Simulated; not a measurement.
# SnO2: single-point calculation

The run: single-point calculation of SnO2 (Pbcn, 12 atoms in the cell). Method and program: DFT LDA, scalar-relativistic, plane waves, PAW, no spin polarisation.

The structure derives from a Materials Project entry. Figures and captions count atoms from 1; the log counts them from 0 in places.

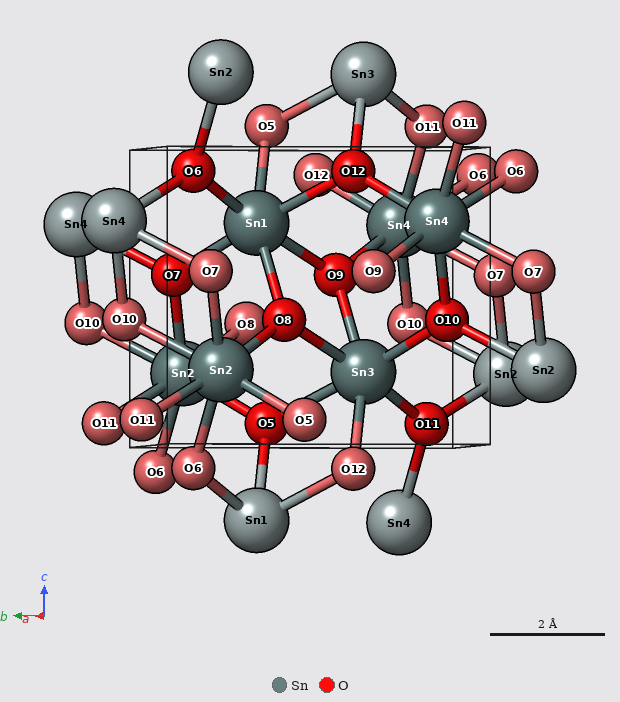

**Figure 1.** The input geometry (ball-and-stick view of the cell of the calculation, seen at an oblique angle; neighbours outside the cell are drawn fainter; atoms are numbered from 1 in the order of the input). An atom can appear more than once, as a periodic image. Near neighbours in the periodic cell (some may lie outside the picture): Sn has 6 O at 2.04 to 2.11 Å; O has 3 Sn at 2.04 to 2.11 Å.

## The input
```yaml
crystal:
  lattice:
    - [4.73514617, 0.0, 0.0]
    - [0.0, 5.75091223, 0.0]
    - [0.0, 0.0, 5.24711425]
  atoms:
    - { symbol: Sn, position: [0.5, 0.66544775, 0.75] }
    - { symbol: Sn, position: [0.0, 0.83455225, 0.25] }
    - { symbol: Sn, position: [0.5, 0.33455225, 0.25] }
    - { symbol: Sn, position: [0.0, 0.16544775, 0.75] }
    - { symbol: O, position: [0.73030504, 0.60712347, 0.07860358] }
    - { symbol: O, position: [0.23030504, 0.89287653, 0.92139642] }
    - { symbol: O, position: [0.76969496, 0.89287653, 0.57860358] }
    - { symbol: O, position: [0.26969496, 0.60712347, 0.42139642] }
    - { symbol: O, position: [0.73030504, 0.39287653, 0.57860358] }
    - { symbol: O, position: [0.23030504, 0.10712347, 0.42139642] }
    - { symbol: O, position: [0.76969496, 0.10712347, 0.07860358] }
    - { symbol: O, position: [0.26969496, 0.39287653, 0.92139642] }
basis:
  ecutwfc: 420
kpoints:
  mp_grid: { grid: [4, 4, 4] }
hamiltonian:
  xc: lda
scf:
  occupations: { method: gaussian, width: 0.1 }
output:
  forces: true
  stress: true
  eigenvalues: true
```

Launched with:
```bash
dft run input.yaml --threads 2 --pin off --max-ram 5120MiB --backend cpu --events-out ev --progress --plain --runs-dir out
```

## The program's output
```
Engine: dft, aarch64-unknown-linux-gnu
Pseudopotentials: kind: paw
Pseudopotential: Sn, paw, valence charge 14, recommended cutoff 420 eV (normal), Sn.paw
Pseudopotential: O, paw, valence charge 6, recommended cutoff 420 eV (normal), O.paw
Functional definition: SPW92
  exchange = slater_x
  correlation = pw_c
Crystal: 12 atoms, lattice volume = 142.886 Å³
Basis set: ecut = 420 eV, 2809 PW (Γ)
Bands: 64, of which v1, the nominal top of the filled ones, is band 52 counted from 1 (51 counted from 0)
Symmetry: 8 space group operations
Space group: Pbcn (ITA 60), of the structure as read, at distance tolerance 5.2e-5 Å
k-points: 27 of 64
Non-local potential: Sn, projectors of the file, l = 0: 2, l = 1: 2, l = 2: 2, l = 3: 2
Non-local potential: O, projectors of the file, l = 0: 2, l = 1: 2, l = 2: 1
PAW form: soft (Blöchl's): semilocal exchange-correlation on the pseudo side does not see the compensation charge
PAW frozen core: Sn, regenerated for the run's functional, and the local potential with it (the file was generated under x = pbe(κ = 0.804, μ = 0.2195149727645171), c = pbe(β = 0.06672455060314922))
PAW frozen core: O, regenerated for the run's functional, and the local potential with it (the file was generated under x = pbe(κ = 0.804, μ = 0.2195149727645171), c = pbe(β = 0.06672455060314922))
PAW one-centre angular grid: Sn, 590 points (default); XC on 64 Gauss nodes
PAW one-centre angular grid: O, 110 points (default); XC on 64 Gauss nodes
Initial density: superposition of atomic densities (neutral atoms: chi_scale 0, normalization atom), corrected by the library's trained network
Initial wavefunctions: pseudopotential atomic-orbital guess
Functional: x = slater, c = lda
SCF iter   1: F=—  HF=-27960.656634 eV  |F-HF|=—  |Δ(HF+E_count)|=         —  Δρ=1.93e-2  dr2=4.44e-1  ethr=1.77e-3  ⟨swp⟩=6.1  Hψ=7268  notcnv=0  defer=40
preconditioner: auto → Resta (q_TF=auto, 2.588 Å⁻¹)  ε∞=3.7  [insulator: Δε(μ)=1.085 eV  Ē_g=19.236 eV  σ=0.100 eV  W_gap=1.00  n_scr=38 (ndim 8)  ℏωp=31.7 eV  f_vac=0.028  D(μ)=0.00/eV (n_scr^D=0)  ε∞_Penn≈3.7]
SCF iter   2: F=—  HF=-27960.530721 eV  |F-HF|=—  |Δ(HF+E_count)|=   1.26e-1  Δρ=4.95e-3  dr2=1.37e-2  ethr=4.26e-4  ⟨swp⟩=2.0  Hψ=2603  notcnv=0  defer=210
SCF iter   3: F=—  HF=-27960.526397 eV  |F-HF|=—  |Δ(HF+E_count)|=   4.32e-3  Δρ=2.18e-3  dr2=3.47e-3  ethr=1.32e-5  ⟨swp⟩=2.7  Hψ=2740  notcnv=0  defer=102
automatic band count: iteration 3 solves 60 bands in place of 64: the levels show a gap, and the empty bands left out lie too high to hold charge; the band table lists the bands solved (type scf.n_extra_bands for more)
SCF iter   4: F=—  HF=-27960.525314 eV  |F-HF|=—  |Δ(HF+E_count)|=   1.08e-3  Δρ=3.81e-4  dr2=1.80e-4  ethr=3.34e-6  ⟨swp⟩=2.0  Hψ=2659  notcnv=0  defer=102
SCF iter   5: F=—  HF=-27960.525305 eV  |F-HF|=—  |Δ(HF+E_count)|=   8.83e-6  Δρ=8.62e-5  dr2=8.92e-6  ethr=1.73e-7  ⟨swp⟩=2.6  Hψ=2225  notcnv=0  defer=102
SCF iter   6: F=—  HF=-27960.525310 eV  |F-HF|=—  |Δ(HF+E_count)|=   5.20e-6  Δρ=1.78e-5  dr2=3.36e-7  ethr=8.58e-9  ⟨swp⟩=2.3  Hψ=2306  notcnv=0  defer=102
SCF iter   7: F=-27960.525310 eV  HF=-27960.525310 eV  |F-HF|=7.73e-9  |Δ(HF+E_count)|=   4.36e-8  Δρ=2.92e-6  dr2=1.14e-8  ethr=9.62e-11  ⟨swp⟩=10.7  Hψ=7088  notcnv=0
SCF 1 converged in 7 iterations: F = -27960.525310 eV  dr2 = 1.14e-8
  greatest PAW one-centre occupation: 0.997 electrons in one spin orbital (limit 2), on the Sn atom at site 3 (counted from 0), in its partial waves of l = 2
```

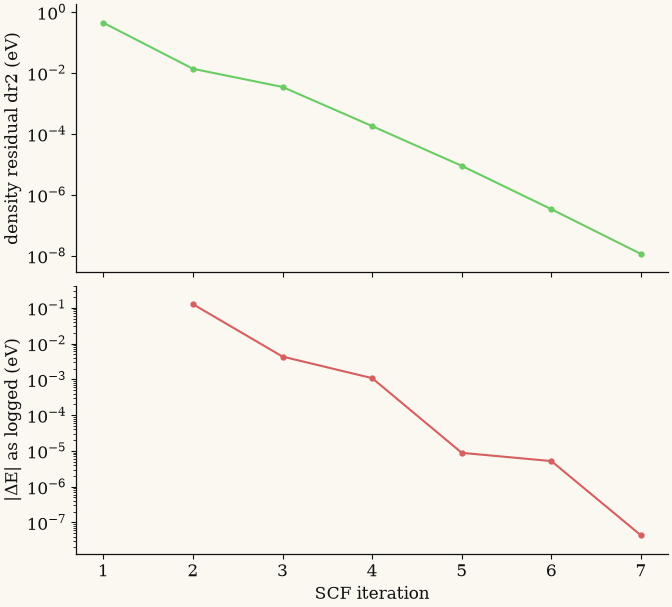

**Figure 2.** Convergence of the self-consistent field: density residual dr2 and size of the energy change against the SCF iteration. The residual falls at every step.

```
SCF converged after 7 iterations
Free energy (F): -27960.525310 eV
Harris-Foulkes:  -27960.525310 eV  (|F-HF|=7.73e-9)
Internal energy: -27960.525310 eV  (E = F + TS)
E sigma→0 (E₀):  -27960.525310 eV
Fermi energy:    9.476131 eV
--- Per-component energies (eV) ---
  E_band       = -256.173652
  E_kinetic    = 2157.038755
  E_local      = -5603.924096  (includes V_loc(G=0)·N_el)
  E_nonlocal   = 301.004296
  E_hartree    = 2901.896773
  E_xc         = -2082.829974
  E_vxc        = -1127.330273  (∫ρ·V_xc dr)
  E_paw        = -17203.366295  (= ΣΔE_a)
  E_vpaw       = -1786.775548  (= ΣTr[D̂ρ^β])
  E_aug_tail   = 0.020110  (compensation charges beyond the density's cutoff)
  E_ewald      = -8432.839844
  E_core_change = 2.474965  (= ΣΔE_core)
  E_smearing   = -0.000000  (= −TS)
  E_closure    = -0.000000  (closes the sum)
  Σ components = -27960.525310   (vs F -27960.525310, Δ=0.00e0)
--- Forces (eV/Å), atoms counted from 1 ---
  atom   1  Sn     0.00000000    -0.04566823    -0.00000000
  atom   2  Sn     0.00000000     0.04566823     0.00000000
  atom   3  Sn    -0.00000000     0.04566823    -0.00000000
  atom   4  Sn     0.00000000    -0.04566823     0.00000000
  atom   5  O     -0.07260371    -0.02756640    -0.02139835
  atom   6  O     -0.07260371     0.02756640     0.02139835
  atom   7  O      0.07260371     0.02756640    -0.02139835
  atom   8  O      0.07260371    -0.02756640     0.02139835
  atom   9  O     -0.07260371     0.02756640    -0.02139835
  atom  10  O     -0.07260371    -0.02756640     0.02139835
  atom  11  O      0.07260371    -0.02756640    -0.02139835
  atom  12  O      0.07260371     0.02756640     0.02139835
  max |Σ_I F_I| component: 1.39e-17 eV/Å
--- Stress (GPa, compression-positive) ---
       -4.749194       0.000000       0.000000
        0.000000      -4.676008       0.000000
        0.000000       0.000000      -4.926563
  P = ⅓ Tr σ = -4.7839 GPa (-47.839 kbar)
--- Band table (eV; the first three rows and the last of 27) ---
  k-point 0: bands = ["-11.6764", "-11.5424", "-11.4601", "-11.1741", "-11.0552", "-10.9049", "-10.8008", "-10.7861", "-10.7440", "-10.7023", "-10.6865", "-10.6713", "-10.6475", "-10.6361", "-10.6036", "-10.5885", "-10.5873", "-10.5812", "-10.5700", "-10.5521", "-9.6077", "-7.8645", "-7.6057", "-7.5315", "-7.2698", "-6.1003", "-6.0391", "-5.8795", "0.9667", "1.9905", "2.1713", "3.7087", "4.1086", "4.4255", "4.6989", "5.9309", "5.9330", "5.9432", "6.0831", "6.6245", "6.8070", "6.8077", "7.4700", "7.4941", "7.7462", "7.9525", "8.2333", "8.2578", "8.2683", "8.7092", "8.7420", "8.8535", "10.0977", "14.8353", "14.8866", "15.4779", "15.6751", "16.5781", "17.3344", "18.6799"]
  k-point 1: bands = ["-11.6202", "-11.5891", "-11.5751", "-10.9854", "-10.9561", "-10.9211", "-10.8891", "-10.8019", "-10.7469", "-10.7055", "-10.6861", "-10.6857", "-10.6590", "-10.6496", "-10.6395", "-10.5942", "-10.5711", "-10.5658", "-10.5633", "-10.5613", "-9.4163", "-8.2083", "-7.5997", "-7.4319", "-7.2949", "-6.0688", "-6.0004", "-5.9778", "1.0951", "1.8707", "2.5064", "3.9875", "4.5190", "4.5664", "4.5667", "5.0572", "5.3500", "5.7484", "5.7627", "6.7602", "6.8617", "7.4056", "7.5124", "7.5941", "7.6899", "7.8194", "8.1899", "8.2185", "8.2825", "8.6998", "8.7254", "8.7469", "11.3584", "14.4800", "14.8170", "15.3202", "16.3174", "16.6057", "16.6469", "17.5265"]
  k-point 2: bands = ["-11.6718", "-11.6718", "-11.2983", "-11.2983", "-10.8469", "-10.8469", "-10.7953", "-10.7953", "-10.7502", "-10.7502", "-10.6947", "-10.6947", "-10.6586", "-10.6586", "-10.6226", "-10.6226", "-10.5796", "-10.5796", "-10.5580", "-10.5580", "-8.8805", "-8.8805", "-7.6222", "-7.6222", "-6.6325", "-6.6325", "-5.9192", "-5.9192", "1.4296", "1.4296", "3.8960", "3.8960", "4.2125", "4.2125", "4.9158", "4.9158", "4.9688", "4.9688", "6.1136", "6.1136", "6.9331", "6.9331", "7.7675", "7.7675", "8.0827", "8.0827", "8.1239", "8.1239", "8.6302", "8.6302", "8.6912", "8.6912", "13.1642", "13.1642", "14.8612", "14.8612", "16.4234", "16.4234", "17.2523", "17.2523"]
  k-point 26: bands = ["-11.4871", "-11.4871", "-11.4871", "-11.4871", "-10.9290", "-10.9290", "-10.9290", "-10.9290", "-10.7269", "-10.7269", "-10.7269", "-10.7269", "-10.6054", "-10.6054", "-10.6054", "-10.6054", "-10.5699", "-10.5699", "-10.5699", "-10.5699", "-7.8228", "-7.8228", "-7.8228", "-7.8228", "-6.7747", "-6.7747", "-6.7747", "-6.7747", "2.6569", "2.6569", "2.6569", "2.6569", "4.9151", "4.9151", "4.9151", "4.9151", "5.5783", "5.5783", "5.5783", "5.5783", "7.2946", "7.2946", "7.2946", "7.2946", "7.8065", "7.8065", "7.8065", "7.8065", "8.5059", "8.5059", "8.5059", "8.5059", "14.1092", "14.1092", "14.1092", "14.1092", "17.3198", "17.3198", "17.3198", "17.3198"]
```

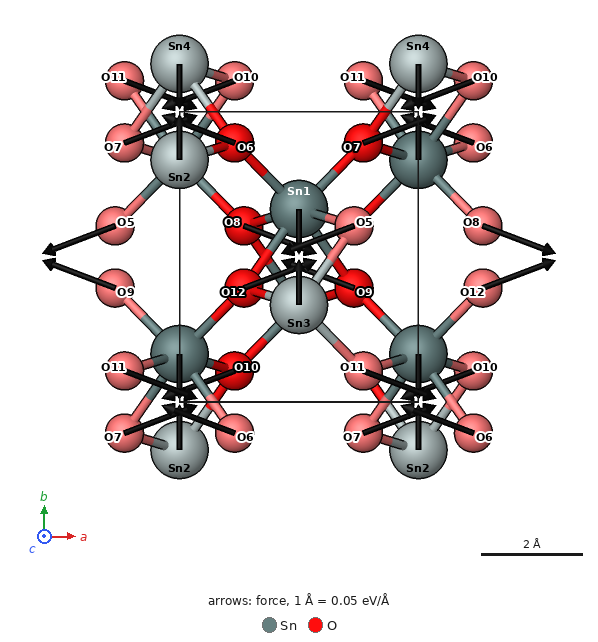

**Figure 3.** Forces on the atoms as black arrows (ball-and-stick view of the cell of the calculation, along the c axis; neighbours outside the cell are drawn fainter; atoms are numbered from 1 in the order of the input). The largest act on all 8 O atoms (0.08 eV/Å); all 4 Sn atoms (0.05 eV/Å). The geometry is not a stationary point of this energy.

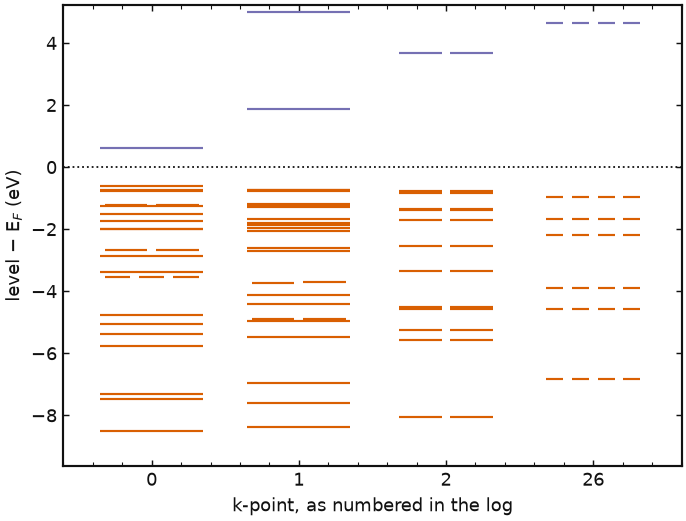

**Figure 4.** Kohn–Sham levels near the Fermi level (dotted) at the few k-points that the log prints; levels within 0.02 eV of each other stand side by side. Among these points the highest filled and lowest empty levels are 1.24 eV apart, which is the gap on the mesh.

## Key numbers

- outcome: converged
- space group (tolerance 0.01 Å): Pbcn (60)
- electrons treated: 104
- free energy: −27960.5253 eV
- Fermi energy: 9.476 eV
- gap on the k-point mesh: 1.24 eV
- pressure: −4.78 GPa
- largest force (length of the vector): 0.081 eV/Å
- hardware: 2 threads of Arm Neoverse V2, 24 GiB of memory available, shared host
- wall time: 6.4 s (CPU time 13 s)
- peak memory: 0.49 GiB
